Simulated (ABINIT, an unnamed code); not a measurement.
# Lattice dynamics of Gd (Gadolinium) in two programs

Aim: the phonon dispersion of Gd (Gadolinium), checked by a second program.

Main program and level: ABINIT 10.8.3; DFT PBE, scalar-relativistic, plane waves, PseudoDojo norm-conserving, 4f in core pseudopotentials.

**1. Set-up**

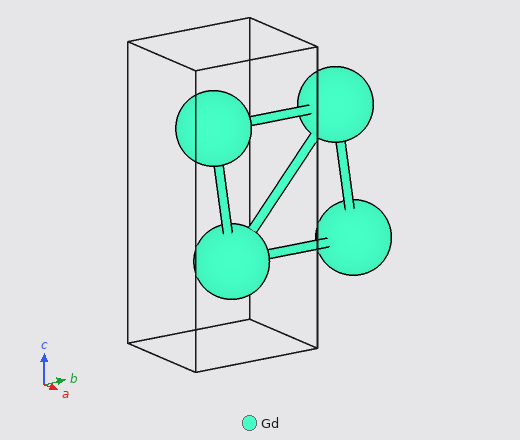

The starting structure, seen slightly off an axis (gadolinium teal). 1×2×1 cells are drawn.

**2. A probe with smearing**

A first run with smearing and empty bands tells whether the crystal has a gap, which decides between fixed occupations and smearing later on.

The input, probe.abi:

```
# ground state
tolvrs 1.0d-08
prtden 1
prtwf 1

# basis, mesh and filling
ecut 22.0
ngkpt 6 6 4
nshiftk 1
shiftk 0.0 0.0 0.0
istwfk *1
occopt 7
tsmear 0.005
nband 18
nstep 100
diemac 9.0
prtebands 0
prtgsr 0

# cell and atoms
acell 3*1.0 Angstrom
rprim 
    3.636 0.0 0.0
    -1.818 3.148868368 0.0
    0.0 0.0 5.7826
ntypat 1
znucl 64
natom 2
typat 1 1
xred 
    1/3 2/3 0.25
    2/3 1/3 0.75
pp_dirpath "./pseudo"
pseudos "Gd.upf"
```

Command:

```
$ OMP_NUM_THREADS=1 mpirun -n 16 abinit probe.abi > probe.log
```

Numbers of over 12 decimals in the logs are rounded to 6 here.

probe.abo, the main output file:

```text
[banners, grids, parts of the stress and lines that vanish by symmetry left out]
- input  file    -> probe.abi
- output file    -> probe.abo
- root for input  files -> probei
[...]
Symmetries : space group P6_3/m m c (#194); Bravais hP (primitive hexag.)
[...]
mpw =        2238          nfft =       43200          nkpt =          21
[...]
== DATASET  1 ==================================================================
[...]
-    --> not optimal distribution: autoparal keyword recommended in input file <--
[...]
cutoff_energies: {ecut:  22.0, pawecutdg:  -1.0, }
[...]
ETOT  1  -83.102882832536    -8.310E+01 8.235E+00 5.100E+00
 ETOT  2  -83.207234862337    -1.044E-01 3.073E+00 4.644E-01
 ETOT  3  -83.207500215426    -2.654E-04 1.228E+00 1.577E-02
 ETOT  4  -83.207515516424    -1.530E-05 4.168E-01 3.133E-04
 ETOT  5  -83.207516765252    -1.249E-06 3.245E-01 3.654E-06
 ETOT  6  -83.207516888049    -1.228E-07 3.199E-01 1.444E-07
 ETOT  7  -83.207516901180    -1.313E-08 3.566E-01 1.611E-08
 ETOT  8  -83.207516902662    -1.482E-09 2.061E-01 1.442E-09
 At SCF step    8       vres2   =  1.44E-09 < tolvrs=  1.00E-08 =>converged.
[...]
sigma(1 1)=  1.33122063E-05  sigma(3 2)=  0.00000000E+00
  sigma(2 2)=  1.33122069E-05  sigma(3 1)=  0.00000000E+00
  sigma(3 3)=  2.98279371E-05  sigma(2 1)=  0.00000000E+00
[...]
convergence: {deltae: -1.482E-09, res2:  1.442E-09, residm:  2.061E-01, diffor: null, }
etotal    :  -8.32075169E+01
[...]
sigma(1 1)=  1.33122063E-05  sigma(3 2)=  0.00000000E+00
  sigma(2 2)=  1.33122069E-05  sigma(3 1)=  0.00000000E+00
  sigma(3 3)=  2.98279371E-05  sigma(2 1)=  0.00000000E+00
[...]
- sigma(1 1)=  3.91658630E-01  sigma(3 2)=  0.00000000E+00
- sigma(2 2)=  3.91658649E-01  sigma(3 1)=  0.00000000E+00
- sigma(3 3)=  8.77568206E-01  sigma(2 1)=  0.00000000E+00
[...]
fcart      3.9188297254E-29 -6.7876121910E-29 -0.0000000000E+00
           strten      1.3312206253E-05  1.3312206913E-05  2.9827937051E-05
================================================================================

[key lines of the parts left out:]
pressure_GPa:  -5.5363E-01
```

The job ended after 4.6 s (16 MPI ranks of Arm Neoverse V1, shared host).

Read from the output:

| Property | Result |
| --- | --- |
| volume per atom | 33.10 Å³ |
| pressure | -0.5536 GPa |
| gap on the k-mesh | 0 eV |

No gap opens on this mesh, so smearing is kept; the printed pressure holds the stress of the finite basis too.

**3. Relaxation**

The harmonic expansion needs vanishing forces, and a free crystal bears no stress, so cell and atoms are brought to rest. Stress is more sensitive to the basis than forces are: the last 3 Ha under the cutoff are smoothed with ecutsm, and the cutoff is raised above that of the later runs.

The input, relax.abi:

```
# relaxation
ionmov 2
optcell 2
dilatmx 1.08
ntime 40
tolmxf 1.0d-05
tolvrs 1.0d-14
prtwf 0
prtden 0
chksymtnons 0

# basis, mesh and filling
ecut 28.0
ecutsm 3.0
ngkpt 12 12 6
nshiftk 1
shiftk 0.0 0.0 0.0
istwfk *1
occopt 7
tsmear 0.01
nband 18
nstep 100
diemac 1000000.0
prtebands 0
prtgsr 0

# cell and atoms
acell 3*1.0 Angstrom
rprim 
    3.636 0.0 0.0
    -1.818 3.148868368 0.0
    0.0 0.0 5.7826
ntypat 1
znucl 64
natom 2
typat 1 1
xred 
    1/3 2/3 0.25
    2/3 1/3 0.75
pp_dirpath "./pseudo"
pseudos "Gd.upf"
```

Command:

```
$ OMP_NUM_THREADS=1 mpirun -n 16 abinit relax.abi > relax.log
```

relax.abo, the main output file:

```text
[banners, grids, parts of the stress and lines that vanish by symmetry left out]
- input  file    -> relax.abi
- output file    -> relax.abo
- root for input  files -> relaxi
[...]
Symmetries : space group P6_3/m m c (#194); Bravais hP (primitive hexag.)
[...]
mpw =        4012          nfft =       77760          nkpt =          76
[...]
== DATASET  1 ==================================================================
[...]
cutoff_energies: {ecut:  28.0, pawecutdg:  -1.0, }
[...]
ETOT  1  -83.071572831928    -8.307E+01 2.016E+01 1.129E+01
 ETOT  2  -83.209044780621    -1.375E-01 5.236E+00 1.263E+00
 ETOT  3  -83.209411573406    -3.668E-04 1.169E+00 6.998E-02
 ETOT  4  -83.209436080460    -2.451E-05 1.105E+00 1.269E-03
 ETOT  5  -83.209437814846    -1.734E-06 8.860E-02 1.197E-05
[...]
At SCF step   13       vres2   =  9.34E-15 < tolvrs=  1.00E-14 =>converged.
[...]
sigma(1 1)=  6.58752136E-06  sigma(3 2)=  0.00000000E+00
  sigma(2 2)=  6.58752202E-06  sigma(3 1)=  0.00000000E+00
  sigma(3 3)=  2.14589056E-05  sigma(2 1)=  0.00000000E+00
[...]
convergence: {deltae: -2.132E-13, res2:  9.343E-15, residm:  1.197E-02, diffor: null, }
etotal    :  -8.32094380E+01
[...]
ETOT  1  -83.209441559476    -8.321E+01 2.254E+01 2.366E-02
[...]
At SCF step   10       vres2   =  1.89E-15 < tolvrs=  1.00E-14 =>converged.
[...]
sigma(1 1)=  5.52353676E-06  sigma(3 2)=  0.00000000E+00
  sigma(2 2)=  5.52353742E-06  sigma(3 1)=  0.00000000E+00
  sigma(3 3)=  1.95538885E-05  sigma(2 1)=  0.00000000E+00
[...]
convergence: {deltae: -1.279E-13, res2:  1.891E-15, residm:  2.274E-03, diffor: null, }
etotal    :  -8.32094450E+01
[...]
ETOT  1  -83.209206334615    -8.321E+01 1.455E+01 1.850E+00
[...]
At SCF step   11       vres2   =  7.02E-15 < tolvrs=  1.00E-14 =>converged.
[...]
sigma(1 1)= -3.89011765E-06  sigma(3 2)=  0.00000000E+00
  sigma(2 2)= -3.89011698E-06  sigma(3 1)=  0.00000000E+00
  sigma(3 3)=  2.14938046E-06  sigma(2 1)=  0.00000000E+00
[...]
convergence: {deltae: -5.684E-14, res2:  7.017E-15, residm:  4.354E-03, diffor: null, }
etotal    :  -8.32094746E+01
[...]
ETOT  1  -83.209474934850    -8.321E+01 6.123E-03 5.391E-04
[...]
At SCF step    9       vres2   =  2.78E-16 < tolvrs=  1.00E-14 =>converged.
[...]
sigma(1 1)= -3.65690186E-06  sigma(3 2)=  0.00000000E+00
  sigma(2 2)= -3.65690119E-06  sigma(3 1)=  0.00000000E+00
  sigma(3 3)=  2.06650301E-06  sigma(2 1)=  0.00000000E+00
[...]
convergence: {deltae: -3.126E-13, res2:  2.779E-16, residm:  6.194E-04, diffor: null, }
etotal    :  -8.32094750E+01
[...]
ETOT  1  -83.209451066806    -8.321E+01 1.737E+00 1.455E-01
[...]
ETOT  9  -83.209478723296    -6.253E-13 1.480E-03 4.207E-14
 ETOT 10  -83.209478723296     3.837E-13 2.166E-03 5.408E-15
 At SCF step   10       vres2   =  5.41E-15 < tolvrs=  1.00E-14 =>converged.
[...]
sigma(1 1)= -8.96734506E-09  sigma(3 2)=  0.00000000E+00
  sigma(2 2)= -8.96667487E-09  sigma(3 1)=  0.00000000E+00
  sigma(3 3)= -1.17671768E-08  sigma(2 1)=  0.00000000E+00
[...]
convergence: {deltae:  3.837E-13, res2:  5.408E-15, residm:  2.166E-03, diffor: null, }
etotal    :  -8.32094787E+01
[...]
At Broyd/MD step   5, gradients are converged :
[...]
sigma(1 1)= -8.96734506E-09  sigma(3 2)=  0.00000000E+00
  sigma(2 2)= -8.96667487E-09  sigma(3 1)=  0.00000000E+00
  sigma(3 3)= -1.17671768E-08  sigma(2 1)=  0.00000000E+00
[...]
- sigma(1 1)= -2.63828400E-04  sigma(3 2)=  0.00000000E+00
- sigma(2 2)= -2.63808683E-04  sigma(3 1)=  0.00000000E+00
- sigma(3 3)= -3.46202295E-04  sigma(2 1)=  0.00000000E+00
[...]
fcart     -1.1756440346E-28 -6.7875839987E-29 -0.0000000000E+00
           strten     -8.9673450575E-09 -8.9666748705E-09 -1.1767176821E-08
================================================================================

[key lines of the parts left out:]
pressure_GPa:   2.9128E-04
Total energy (etotal) [Ha]= -8.32094787232956E+01
```

Wall time 69 s (16 MPI ranks); 18 min of CPU time.

Relaxation path:

| step | energy less that of the first step (eV) | largest force (eV/Å) | volume (Å³) |
| --- | --- | --- | --- |
| 1 | 0.0000 | 0.0000 | 66.21 |
| 2 | -0.0002 | 0.0000 | 66.14 |
| 3 | -0.0010 | 0.0000 | 65.54 |
| 4 | -0.0010 | 0.0000 | 65.54 |
| 5 | -0.0011 | 0.0000 | 65.65 |

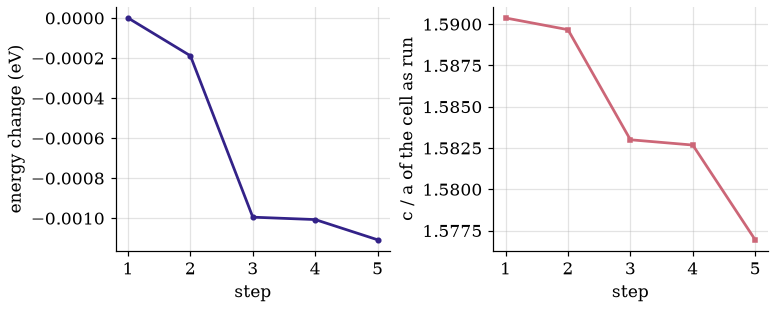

Energy and cell shape along the relaxation.

| conventional cell, symmetrised | before | after | change |
| --- | --- | --- | --- |
| a (Å) | 3.636 | 3.636 | +0.0 % |
| b (Å) | 3.636 | 3.636 | +0.0 % |
| c (Å) | 5.783 | 5.734 | -0.8 % |
| volume (Å³/atom) | 33.10 | 32.82 | -0.8 % |

The relaxed structure:

```xyz
2
Lattice="3.6360 0.0000 0.0000 -1.8180 3.1489 0.0000 0.0000 0.0000 5.7338" Properties=species:S:1:pos:R:3 pbc="T T T"
Gd    0.0000    2.0993    1.4334
Gd    1.8180    1.0496    4.3003
```

Numbers from this step:

```
volume per atom : 32.82 Å³
pressure        : 2.91e-4 GPa
```

The volume changes by -0.8 % in this run and stands -0.8 % from the first cell.

**4. Ground state**

First-order wavefunctions inherit every error of the ground state, hence the very tight tolvrs. Smearing stays on, as the first look found no gap above 0.3 eV.

The input, gs.abi:

```
# ground state
tolvrs 1.0d-16
prtden 1
prtwf 1

# basis, mesh and filling
ecut 22.0
ngkpt 12 12 6
nshiftk 1
shiftk 0.0 0.0 0.0
istwfk *1
occopt 7
tsmear 0.01
nband 18
nstep 100
diemac 1000000.0
prtebands 0
prtgsr 0

# cell and atoms
acell 3*1.0 Angstrom
rprim 
    3.636015105 0.0 0.0
    -1.818007552 3.148881449 0.0
    0.0 0.0 5.733774972
ntypat 1
znucl 64
natom 2
typat 1 1
xred 
    1/3 2/3 0.25
    2/3 1/3 0.75
pp_dirpath "./pseudo"
pseudos "Gd.upf"
```

Command:

```
$ OMP_NUM_THREADS=1 mpirun -n 16 abinit gs.abi > gs.log
```

gs.abo, the main output file:

```text
[banners, grids, parts of the stress and lines that vanish by symmetry left out]
- input  file    -> gs.abi
- output file    -> gs.abo
- root for input  files -> gsi
[...]
Symmetries : space group P6_3/m m c (#194); Bravais hP (primitive hexag.)
[...]
mpw =        2214          nfft =       43200          nkpt =          76
[...]
== DATASET  1 ==================================================================
[...]
cutoff_energies: {ecut:  22.0, pawecutdg:  -1.0, }
[...]
ETOT  1  -83.102869289024    -8.310E+01 1.186E+01 5.285E+00
 ETOT  2  -83.208986980043    -1.061E-01 3.764E+00 4.009E-01
 ETOT  3  -83.209252917383    -2.659E-04 1.400E+00 1.539E-02
 ETOT  4  -83.209270248056    -1.733E-05 9.664E-01 1.547E-04
 ETOT  5  -83.209271719385    -1.471E-06 4.070E-01 2.904E-06
[...]
ETOT 16  -83.209271893694     4.405E-13 7.702E-02 2.027E-16
 ETOT 17  -83.209271893695    -3.126E-13 3.598E-02 6.101E-18
 At SCF step   17       vres2   =  6.10E-18 < tolvrs=  1.00E-16 =>converged.
[...]
sigma(1 1)=  7.35366384E-06  sigma(3 2)=  0.00000000E+00
  sigma(2 2)=  7.35366582E-06  sigma(3 1)=  0.00000000E+00
  sigma(3 3)=  7.36273292E-06  sigma(2 1)= -1.04689992E-12
[...]
convergence: {deltae: -3.126E-13, res2:  6.101E-18, residm:  3.598E-02, diffor: null, }
etotal    :  -8.32092719E+01
[...]
sigma(1 1)=  7.35366384E-06  sigma(3 2)=  0.00000000E+00
  sigma(2 2)=  7.35366582E-06  sigma(3 1)=  0.00000000E+00
  sigma(3 3)=  7.36273292E-06  sigma(2 1)= -1.04689992E-12
[...]
- sigma(1 1)=  2.16352260E-01  sigma(3 2)=  0.00000000E+00
- sigma(2 2)=  2.16352318E-01  sigma(3 1)=  0.00000000E+00
- sigma(3 3)=  2.16619081E-01  sigma(2 1)= -3.08008589E-08
[...]
fcart      1.4107728404E-27  6.3350783923E-28 -0.0000000000E+00
           strten      7.3536638357E-06  7.3536658204E-06  7.3627329186E-06
================================================================================

[key lines of the parts left out:]
pressure_GPa:  -2.1644E-01
```

The job ended after 14 s (16 MPI ranks; 3.7 min of CPU time).

Numbers from this step:

- pressure: -0.2164 GPa

The cell stands at -0.22 GPa: the relaxation ran with a smoothed and higher cutoff, and the difference is a stress of the finite basis.

[end of part 1 of 4]

[Host names and launcher messages were left out of these logs when they were recorded.]

[Logs are printed without paths, hosts, clocks, repeated set-up lines and the standing remarks that a program may print on its own settings, such as how far it seeks lower states.]

[Hosts, paths, dates, database ids (printed as entryN), source tags and the programs' standing remarks are cut or masked in the printed files.]
